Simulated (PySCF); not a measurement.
# Run report: RuNCl₄ (charge −1), energy and gradient calculation (part 1 of 2)

System: RuNCl₄, charge −1, SMILES [N]#[Ru-]([Cl])([Cl])([Cl])[Cl].
Method: PBE/def2-SVPD, RKS, core potentials def2-svp (PySCF 2.14.0).

The geometry comes from this level: GFN2-xTB. Figures and captions count atoms from 1; the log counts them from 0 in places.

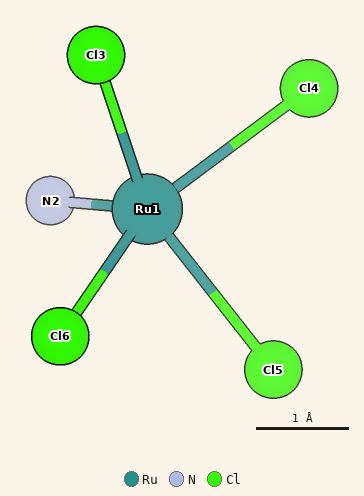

The input geometry (ball-and-stick view, seen at a tilt; atoms are numbered from 1 in the order of the input). Sticks mark near contacts. Bond lengths as drawn: Cl–Ru 2.29 Å and N–Ru 1.64 Å.

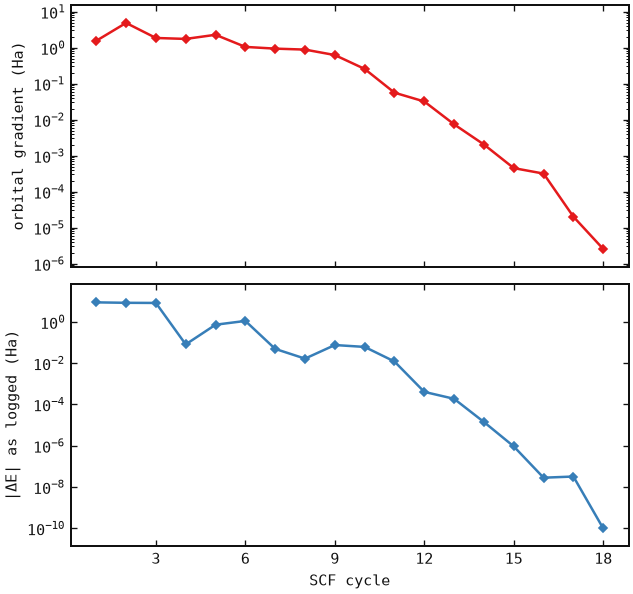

Convergence of the self-consistent field: orbital gradient and size of the energy change against the SCF cycle. The residual comes down, with one marked jump up, by a factor of about 3, at step 2.

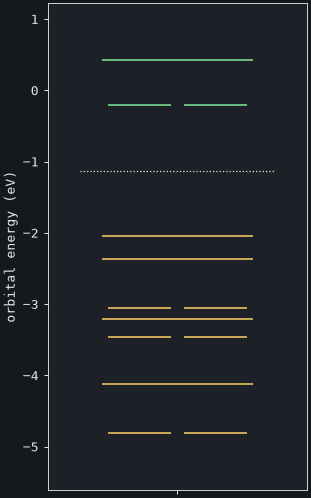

Orbital energies near the frontier; the dotted line parts filled from empty levels, and levels within 0.02 eV of each other stand side by side. Highest filled −2.04 eV, lowest empty −0.21 eV, 1.83 eV apart.

The input and output of the run follow.

**Input (run.py)**
```python
from pyscf import gto, dft

mol = gto.M(
    atom='''
Ru     0.000699    -0.000964     0.280530
N      0.007710    -0.011754     3.386389
Cl     4.160723     0.004668    -0.926363
Cl    -0.003685     4.166090    -0.902212
Cl    -4.165126     0.001757    -0.907390
Cl    -0.000340    -4.159816    -0.930974
''',
    max_memory=1860,
    charge=-1,
    verbose=4,
    ecp={'Ru': 'def2-svp'},
    spin=0,
    basis='def2-svpd',
    unit='bohr',
)

ks = dft.RKS(mol)
ks.xc = 'pbe'
ks.conv_tol = 1e-10
ks.grids.level = 5
ks.kernel()
if not ks.converged:
    ks = ks.newton().run(ks.mo_coeff, ks.mo_occ)

e_tot = ks.e_tot
print('E = %.10f Eh' % e_tot)
grad = ks.nuc_grad_method().kernel()
ks.analyze()
```

Launched with:
```bash
OMP_NUM_THREADS=1 python run.py
```

**What the program printed**
```
PySCF version 2.14.0

[INPUT] num. atoms = 6
[INPUT] num. electrons = 92
[INPUT] charge = -1
[INPUT] spin (= nelec alpha-beta = 2S) = 0
[INPUT] symmetry False subgroup None
[INPUT] Mole.unit = bohr
[INPUT] Symbol           X                Y                Z      unit          X                Y                Z       unit  Magmom
[INPUT]  1 Ru     0.000369894870  -0.000510126831   0.148450082979 AA    0.000699000000  -0.000964000000   0.280530000000 Bohr   0.0
[INPUT]  2 N      0.004079956296  -0.006219948937   1.791999886110 AA    0.007710000000  -0.011754000000   3.386389000000 Bohr   0.0
[INPUT]  3 Cl     2.201759792551   0.002470199221  -0.490210188639 AA    4.160723000000   0.004668000000  -0.926363000000 Bohr   0.0
[INPUT]  4 Cl    -0.001950018022   2.204599886642  -0.477430029819 AA   -0.003685000000   4.166090000000  -0.902212000000 Bohr   0.0
[INPUT]  5 Cl    -2.204089759810   0.000929764360  -0.480170109417 AA   -4.165126000000   0.001757000000  -0.907390000000 Bohr   0.0
[INPUT]  6 Cl    -0.000179920252  -2.201279828820  -0.492650224759 AA   -0.000340000000  -4.159816000000  -0.930974000000 Bohr   0.0

nuclear repulsion = 632.510157902282
number of shells = 64
number of NR pGTOs = 270
number of NR cGTOs = 162
basis = def2-svpd
ecp = {'Ru': 'def2-svp'}

******** <class 'pyscf.dft.rks.RKS'> ********
method = RKS
initial guess = minao
damping factor = 0
level_shift factor = 0
DIIS = <class 'pyscf.scf.diis.CDIIS'>
diis_start_cycle = 1
diis_space = 8
diis_damp = 0
SCF conv_tol = 1e-10
SCF conv_tol_grad = None
SCF max_cycles = 50
direct_scf = True
direct_scf_tol = 1e-13
XC library pyscf.dft.libxc version 7.0.0
    S. Lehtola, C. Steigemann, M. J.T. Oliveira, and M. A.L. Marques.,  SoftwareX 7, 1–5 (2018)
XC functionals = pbe
    J. P. Perdew, K. Burke, and M. Ernzerhof.,  Phys. Rev. Lett. 77, 3865 (1996)
    J. P. Perdew, K. Burke, and M. Ernzerhof.,  Phys. Rev. Lett. 78, 1396 (1997)
    J. P. Perdew, K. Burke, and M. Ernzerhof.,  Phys. Rev. Lett. 77, 3865 (1996)
    J. P. Perdew, K. Burke, and M. Ernzerhof.,  Phys. Rev. Lett. 78, 1396 (1997)
radial grids:
    Treutler-Ahlrichs [JCP 102, 346 (1995); DOI:10.1063/1.469408] (M4) radial grids

becke partition: Becke, JCP 88, 2547 (1988); DOI:10.1063/1.454033
pruning grids: <function nwchem_prune>
grids dens level: 5
symmetrized grids: False
atomic radii adjust function: <function treutler_atomic_radii_adjust>
small_rho_cutoff = 0
Set gradient conv threshold to 1e-05
Initial guess from minao.
tot grids = 262176
init E= -1980.05656885011
  HOMO = -0.535735881293746  LUMO = -0.458585471480028  gap/eV = 2.09937
cycle= 1 E= -1988.79838565829  delta_E= -8.74  |g|= 1.55  |ddm|= 4.18
  HOMO = 0.140135493530614  LUMO = 0.166403659350505  gap/eV = 0.71479
cycle= 2 E= -1980.47384675796  delta_E= 8.32  |g|= 4.87  |ddm|=  148
  HOMO = -0.0904067324206127  LUMO = -0.0349951853749979  gap/eV = 1.50782
cycle= 3 E= -1988.66091826131  delta_E= -8.19  |g|= 1.86  |ddm|=  148
  HOMO = -0.0942954112865115  LUMO = -0.0419631262288158  gap/eV = 1.42403
cycle= 4 E= -1988.74109474185  delta_E= -0.0802  |g|= 1.75  |ddm|= 0.113
  HOMO = -0.108807071186142  LUMO = -0.0197712944807386  gap/eV = 2.42279
cycle= 5 E= -1988.01945183174  delta_E= 0.722  |g|= 2.28  |ddm|= 1.49
  HOMO = -0.103031156914623  LUMO = -0.0160439799926624  gap/eV = 2.36704
cycle= 6 E= -1989.11740329281  delta_E= -1.1  |g|= 1.05  |ddm|= 1.31
  HOMO = -0.0970774047161145  LUMO = -0.0315170652607429  gap/eV = 1.78399
cycle= 7 E= -1989.16600148083  delta_E= -0.0486  |g|= 0.941  |ddm|= 0.379
  HOMO = -0.0958961163922709  LUMO = -0.0182941913038518  gap/eV = 2.11166
cycle= 8 E= -1989.18244567173  delta_E= -0.0164  |g|= 0.884  |ddm|= 0.248
  HOMO = -0.0940810645469472  LUMO = -0.014272083796646  gap/eV = 2.17171
cycle= 9 E= -1989.25716160459  delta_E= -0.0747  |g|= 0.624  |ddm|= 0.174
  HOMO = -0.0838687816812036  LUMO = -0.0108896575979292  gap/eV = 1.98586
cycle= 10 E= -1989.31774922844  delta_E= -0.0606  |g|= 0.257  |ddm|= 0.234
  HOMO = -0.0747517029928604  LUMO = -0.00861369149837097  gap/eV = 1.79971
cycle= 11 E= -1989.32964883064  delta_E= -0.0119  |g|= 0.0562  |ddm|= 0.195
  HOMO = -0.0739378731440494  LUMO = -0.00718857595067703  gap/eV = 1.81634
cycle= 12 E= -1989.33005024117  delta_E= -0.000401  |g|= 0.032  |ddm|= 0.0272
  HOMO = -0.0748193694190641  LUMO = -0.00749204853991462  gap/eV = 1.83207
cycle= 13 E= -1989.33023488152  delta_E= -0.000185  |g|= 0.00742  |ddm|= 0.0232
  HOMO = -0.0751167698371177  LUMO = -0.00765821998716735  gap/eV = 1.83564
cycle= 14 E= -1989.33024881149  delta_E= -1.39e-05  |g|= 0.00204  |ddm|= 0.0102
  HOMO = -0.0750648417432078  LUMO = -0.00764217598680833  gap/eV = 1.83466
cycle= 15 E= -1989.33024972471  delta_E= -9.13e-07  |g|= 0.000451  |ddm|= 0.0024
  HOMO = -0.0750432157153883  LUMO = -0.00759089663823528  gap/eV = 1.83547
cycle= 16 E= -1989.33024975253  delta_E= -2.78e-08  |g|= 0.000318  |ddm|= 0.000881
  HOMO = -0.0750551365473983  LUMO = -0.00761618896979779  gap/eV = 1.83511
cycle= 17 E= -1989.33024978421  delta_E= -3.17e-08  |g|= 2.02e-05  |ddm|= 0.000371
  HOMO = -0.0750543725830146  LUMO = -0.00761637778368949  gap/eV = 1.83508
cycle= 18 E= -1989.3302497843  delta_E= -9.69e-11  |g|= 2.56e-06  |ddm|= 2.4e-05
  HOMO = -0.0750540815212665  LUMO = -0.00761647520166884  gap/eV = 1.83507
Extra cycle  E= -1989.33024978425  delta_E= 5e-11  |g|= 1.59e-05  |ddm|= 1.32e-05
converged SCF energy = -1989.33024978425
E = -1989.3302497843 Eh

******** <class 'pyscf.grad.rks.Gradients'> for <class 'pyscf.dft.rks.RKS'> ********
unit = Eh/Bohr
grid_response = False
--------------- RKS gradients ---------------
         x                y                z
0 Ru    -0.0000899843     0.0002059869    -0.0571187238
1 N     0.0000930233    -0.0001479527     0.0421655497
2 Cl    -0.0161467855    -0.0000227983     0.0037736661
3 Cl     0.0000106721    -0.0161583530     0.0036805604
4 Cl     0.0161223180    -0.0000000793     0.0036914041
5 Cl     0.0000095329     0.0161249889     0.0037904521
----------------------------------------------
**** SCF Summaries ****
Total Energy =                       -1989.330249784251919
Nuclear Repulsion Energy =             632.510157902281776
One-electron Energy =                -4056.897036304701942
Two-electron Energy =                 1435.056628618168588
Two-electron Coulomb Energy =         1564.338464259364400
DFT Exchange-Correlation Energy =     -129.281835641195784
HOMO-LUMO gap [eV] =                     1.835070737827363
**** MO energy ****
MO #1   energy= -100.489169566389  occ= 2
MO #2   energy= -100.489163215861  occ= 2
MO #3   energy= -100.48915804337   occ= 2
MO #4   energy= -100.489116518285  occ= 2
MO #5   energy= -13.9459145851088  occ= 2
MO #6   energy= -9.02024193592748  occ= 2
MO #7   energy= -9.02023308221989  occ= 2
MO #8   energy= -9.0202303763998   occ= 2
MO #9   energy= -9.02019205603496  occ= 2
MO #10  energy= -6.84943020777692  occ= 2
MO #11  energy= -6.84942028072166  occ= 2
MO #12  energy= -6.84941835623462  occ= 2
MO #13  energy= -6.84939283583707  occ= 2
MO #14  energy= -6.84248630362442  occ= 2
MO #15  energy= -6.8424714075035   occ= 2
MO #16  energy= -6.84246571146951  occ= 2
MO #17  energy= -6.84246143214696  occ= 2
MO #18  energy= -6.84032221677459  occ= 2
MO #19  energy= -6.84029771072841  occ= 2
MO #20  energy= -6.84029529684892  occ= 2
MO #21  energy= -6.84026466358694  occ= 2
MO #22  energy= -2.85224573749561  occ= 2
MO #23  energy= -1.76128640199734  occ= 2
MO #24  energy= -1.7154270887537   occ= 2
MO #25  energy= -1.71542479719898  occ= 2
MO #26  energy= -0.593364634182055 occ= 2
MO #27  energy= -0.571929289002313 occ= 2
MO #28  energy= -0.571923347912186 occ= 2
MO #29  energy= -0.570984408473305 occ= 2
MO #30  energy= -0.568229151237875 occ= 2
MO #31  energy= -0.25164148197557  occ= 2
MO #32  energy= -0.250938258372424 occ= 2
MO #33  energy= -0.250934800721644 occ= 2
MO #34  energy= -0.235697701734338 occ= 2
MO #35  energy= -0.212529517781034 occ= 2
MO #36  energy= -0.209398483206633 occ= 2
MO #37  energy= -0.176607715070465 occ= 2
MO #38  energy= -0.176602319303817 occ= 2
MO #39  energy= -0.151238348238737 occ= 2
MO #40  energy= -0.126974197075362 occ= 2
MO #41  energy= -0.126968911575407 occ= 2
MO #42  energy= -0.118134483491628 occ= 2
MO #43  energy= -0.112202012014447 occ= 2
MO #44  energy= -0.112191248073881 occ= 2
MO #45  energy= -0.0870355318545891 occ= 2
MO #46  energy= -0.0750540815212665 occ= 2
MO #47  energy= -0.00761647520166884 occ= 0
MO #48  energy= -0.0076130811292475 occ= 0
MO #49  energy= 0.0154707133136537 occ= 0
MO #50  energy= 0.0434028373195174 occ= 0
MO #51  energy= 0.113371114608323  occ= 0
MO #52  energy= 0.142958074484279  occ= 0
MO #53  energy= 0.142959246760268  occ= 0
MO #54  energy= 0.170011148794003  occ= 0
MO #55  energy= 0.172655718735478  occ= 0
MO #56  energy= 0.193882577414711  occ= 0
MO #57  energy= 0.205056210468933  occ= 0
MO #58  energy= 0.205058722833142  occ= 0
MO #59  energy= 0.216095531787603  occ= 0
MO #60  energy= 0.224301887995699  occ= 0
MO #61  energy= 0.232553441780701  occ= 0
MO #62  energy= 0.232554697246622  occ= 0
MO #63  energy= 0.240731636221786  occ= 0
MO #64  energy= 0.240734451372585  occ= 0
MO #65  energy= 0.24230905406484   occ= 0
MO #66  energy= 0.255248501489375  occ= 0
MO #67  energy= 0.270058879368243  occ= 0
MO #68  energy= 0.28389861696017   occ= 0
MO #69  energy= 0.286228911116654  occ= 0
MO #70  energy= 0.303752905501961  occ= 0
MO #71  energy= 0.303756182507039  occ= 0
MO #72  energy= 0.314369058470406  occ= 0
```

Run time: the PySCF run behind this (6 atoms in its input) took 4.1 min on one thread of Intel Xeon at 2.5 GHz (Skylake/Cascade Lake). The host was shared with other jobs, which can slow a run.
